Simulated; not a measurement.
# Single-point calculation of ScGa$_{3}$

- system: ScGa$_{3}$ (Pm-3m, 4 atoms in the cell)
- method: DFT, PBE, plane waves, PAW, no spin polarisation

The structure derives from an entry of the Crystallography Open Database. Figures and captions count atoms from 1; the log counts them from 0 in places.

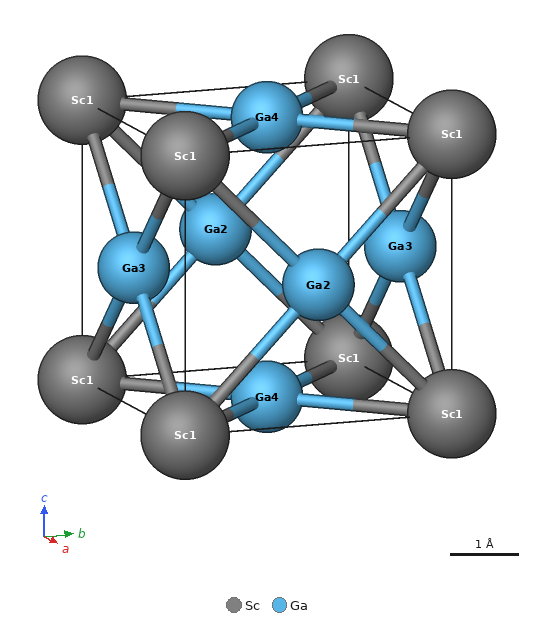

The input geometry (ball-and-stick view of the cell of the calculation, seen slightly off an axis; atoms are numbered from 1 in the order of the input).

## Input file
```yaml
crystal:
  lattice:
    - [4.2180740311, 0.0, 0.0]
    - [0.0, 4.2180740311, 0.0]
    - [0.0, 0.0, 4.2180740311]
  atoms:
    - { symbol: Sc, position: [0.0, 0.0, 0.0] }
    - { symbol: Ga, position: [0.0, 0.5, 0.5] }
    - { symbol: Ga, position: [0.5, 0.0, 0.5] }
    - { symbol: Ga, position: [0.5, 0.5, 0.0] }
basis:
  ecutwfc: 420
kpoints:
  mp_grid: { grid: [4, 4, 4] }
hamiltonian:
  xc: pbe
scf:
  occupations: { method: fermi_dirac, width: 0.15 }
output:
  forces: true
  stress: true
  eigenvalues: true
```

Launch command:
```bash
dft run input.yaml --threads 1 --pin off --max-ram 2560MiB --backend cpu --events-out ev --progress --plain --runs-dir out
```

## Log
```
band count auto-derived: 31 (N_el = 50.0; filled up to band 25; 30 by the electrons, moments and atoms)
Engine: dft, aarch64-unknown-linux-gnu
Pseudopotentials: kind: paw
Pseudopotential: Sc, paw, valence charge 11, recommended cutoff 420 eV (normal), Sc.paw
Pseudopotential: Ga, paw, valence charge 13, recommended cutoff 420 eV (normal), Ga.paw
Functional definition: PBE
  parameter kappa = 0.804
  parameter beta = 0.06672455060314922
  exchange = pbe_x(kappa = kappa, mu = beta*pi^2/3)
  correlation = pbe_c(beta = beta)
Crystal: 4 atoms, lattice volume = 75.049 Å³
Basis set: ecut = 420 eV, 1419 PW (Γ), exchange–correlation on 60×60×60 points (8 copies of the dense FFT grid, shifted against one another)
Bands: 31, of which v1, the nominal top of the filled ones, is band 25 counted from 1 (24 counted from 0)
Symmetry: 48 space group operations
Space group: Pm-3m (ITA 221), of the structure as read, at distance tolerance 4.2e-5 Å
k-points: 10 of 64
Non-local potential: Sc, projectors of the file, l = 0: 3, l = 1: 2, l = 2: 3, l = 3: 1
Non-local potential: Ga, projectors of the file, l = 0: 2, l = 1: 2, l = 2: 3, l = 3: 1
PAW form: soft (Blöchl's): semilocal exchange-correlation on the pseudo side does not see the compensation charge
PAW one-centre angular grid: Sc, 590 points (default); XC on 64 Gauss nodes
PAW one-centre angular grid: Ga, 590 points (default); XC on 64 Gauss nodes
Initial density: superposition of atomic densities (neutral atoms: chi_scale 0, normalization atom), corrected by the library's trained network
Initial wavefunctions: pseudopotential atomic-orbital guess
Functional: x = pbe(κ = 0.804, μ = 0.2195149727645171), c = pbe(β = 0.06672455060314922)
SCF iter   1: F=—  HF=-13486.904863 eV  |F-HF|=—  |Δ(HF+E_count)|=         —  Δρ=1.90e-3  dr2=4.27e-3  ethr=1.77e-3  ⟨swp⟩=5.2  Hψ=1173  notcnv=0
preconditioner: auto → Kerker (q_TF=auto, 2.550 Å⁻¹)  [metal: Δε(μ)=0.185 eV  Ē_g=15.919 eV  σ=0.150 eV  W_gap=0.30  n_scr=18 (ndim 8)  ℏωp=29.7 eV  f_vac=0.000  D(μ)=1.64/eV (n_scr^D=6)]
SCF iter   2: F=—  HF=-13486.904182 eV  |F-HF|=—  |Δ(HF+E_count)|=   6.81e-4  Δρ=1.22e-3  dr2=2.12e-3  ethr=8.54e-6  ⟨swp⟩=1.6  Hψ=468  notcnv=0
SCF iter   3: F=—  HF=-13486.903830 eV  |F-HF|=—  |Δ(HF+E_count)|=   3.53e-4  Δρ=5.64e-4  dr2=3.63e-4  ethr=4.24e-6  ⟨swp⟩=2.3  Hψ=505  notcnv=0
SCF iter   4: F=—  HF=-13486.903625 eV  |F-HF|=—  |Δ(HF+E_count)|=   2.05e-4  Δρ=1.82e-4  dr2=2.79e-5  ethr=7.26e-7  ⟨swp⟩=2.0  Hψ=523  notcnv=0
SCF iter   5: F=—  HF=-13486.903530 eV  |F-HF|=—  |Δ(HF+E_count)|=   9.47e-5  Δρ=8.67e-5  dr2=4.35e-6  ethr=5.58e-8  ⟨swp⟩=2.0  Hψ=508  notcnv=0
SCF iter   6: F=—  HF=-13486.903533 eV  |F-HF|=—  |Δ(HF+E_count)|=   2.79e-6  Δρ=1.59e-5  dr2=1.67e-7  ethr=8.70e-9  ⟨swp⟩=3.0  Hψ=565  notcnv=0
SCF iter   7: F=-13486.903533 eV  HF=-13486.903533 eV  |F-HF|=5.41e-9  |Δ(HF+E_count)|=   9.53e-8  Δρ=3.77e-6  dr2=8.97e-9  ethr=2.00e-10  ⟨swp⟩=4.2  Hψ=1060  notcnv=0
SCF 1 converged in 7 iterations: F = -13486.903533 eV  dr2 = 8.97e-9
  greatest PAW one-centre occupation: 0.998 electrons in one spin orbital (limit 2), on the Sc atom at site 0 (counted from 0), in its partial waves of l = 0
SCF converged after 7 iterations
Free energy (F): -13486.903533 eV
Harris-Foulkes:  -13486.903533 eV  (|F-HF|=5.41e-9)
Internal energy: -13486.783974 eV  (E = F + TS)
E sigma→0 (E₀):  -13486.843754 eV
Entropy (-TS):   -0.119558 eV (-29.890 meV/atom)
Fermi energy:    10.640139 eV
--- Per-component energies (eV) ---
  E_band       = -227.932660
  E_kinetic    = 606.710200
  E_local      = -6084.080805  (includes V_loc(G=0)·N_el)
  E_nonlocal   = 1350.480507
  E_hartree    = 2770.757927
  E_xc         = -313.089226
  E_vxc        = -304.734810  (∫ρ·V_xc dr)
  E_paw        = -6914.833357  (= ΣΔE_a)
  E_vpaw       = -1337.816352  (= ΣTr[D̂ρ^β])
  E_aug_tail   = -0.000346  (compensation charges beyond the density's cutoff)
  E_ewald      = -4902.728875
  E_smearing   = -0.119558  (= −TS)
  E_closure    = 0.000000  (closes the sum)
  Σ components = -13486.903533   (vs F -13486.903533, Δ=0.00e0)
--- Forces (eV/Å), atoms counted from 1 ---
  atom   1  Sc     0.00000000    -0.00000000     0.00000000
  atom   2  Ga     0.00000000     0.00000000    -0.00000000
  atom   3  Ga    -0.00000000    -0.00000000    -0.00000000
  atom   4  Ga     0.00000000    -0.00000000     0.00000000
  max |Σ_I F_I| component: 2.91e-29 eV/Å
--- Stress (GPa, compression-positive) ---
       -3.799184       0.000000       0.000000
        0.000000      -3.799184       0.000000
        0.000000       0.000000      -3.799184
  P = ⅓ Tr σ = -3.7992 GPa (-37.992 kbar)
--- Band table (eV; the first three rows and the last of 10) ---
  k-point 0: bands = ["-39.0557", "-17.7000", "-17.7000", "-17.7000", "-4.3222", "-4.3049", "-4.3049", "-4.3049", "-4.1902", "-4.1902", "-4.0890", "-4.0890", "-4.0890", "-4.0478", "-4.0478", "-3.9460", "-3.9430", "-3.9430", "-3.9430", "0.2950", "7.4696", "7.4696", "8.8628", "8.8628", "8.8628", "12.1633", "12.1633", "12.1633", "13.4821", "13.5704", "13.5704"]
  k-point 1: bands = ["-39.0553", "-17.7101", "-17.6996", "-17.6996", "-4.2946", "-4.2844", "-4.2587", "-4.2587", "-4.1791", "-4.1553", "-4.0986", "-4.0876", "-4.0876", "-4.0755", "-4.0475", "-3.9976", "-3.9976", "-3.9710", "-3.9430", "0.8272", "5.0800", "7.9231", "9.0236", "9.0236", "10.5543", "11.5692", "11.9432", "11.9432", "12.2085", "13.6264", "15.2351"]
  k-point 2: bands = ["-39.0550", "-17.7202", "-17.6992", "-17.6992", "-4.2832", "-4.2317", "-4.1593", "-4.1593", "-4.1579", "-4.1282", "-4.1251", "-4.1251", "-4.1093", "-4.1022", "-4.0665", "-4.0665", "-4.0520", "-4.0092", "-3.9429", "2.0231", "2.9741", "9.0627", "9.1680", "9.1680", "9.5921", "11.9939", "11.9939", "12.2553", "12.2721", "13.1010", "14.1401"]
  k-point 9: bands = ["-39.0537", "-17.7142", "-17.7142", "-17.7142", "-4.2403", "-4.2403", "-4.2403", "-4.2324", "-4.1785", "-4.1785", "-4.1785", "-4.0905", "-4.0905", "-4.0905", "-4.0550", "-4.0550", "-3.9557", "-3.9557", "-3.9557", "5.1513", "5.1513", "5.1513", "6.6047", "7.7769", "7.7769", "7.7769", "12.5824", "12.8582", "12.8582", "13.8003", "13.8003"]
```

## Summary

- outcome: converged
- space group (tolerance 0.01 Å): Pm-3m (221)
- electrons treated: 50
- free energy: −13486.9035 eV
- Fermi energy: 10.640 eV
- gap on the k-point mesh: none (metallic)
- pressure: −3.80 GPa
- largest force (length of the vector): under 0.001 eV/Å
- hardware: 1 thread of Arm Neoverse V2, 24 GiB of memory available, shared host
- wall time: 1.3 s
- peak memory: 0.32 GiB

## Notes

Settings chosen away from the usual ones: volume x 1.06. These settings are looser than, or depart from, a standard set-up, so the numbers are not reference values for this system. Results for this metal are sensitive to the k-point mesh.
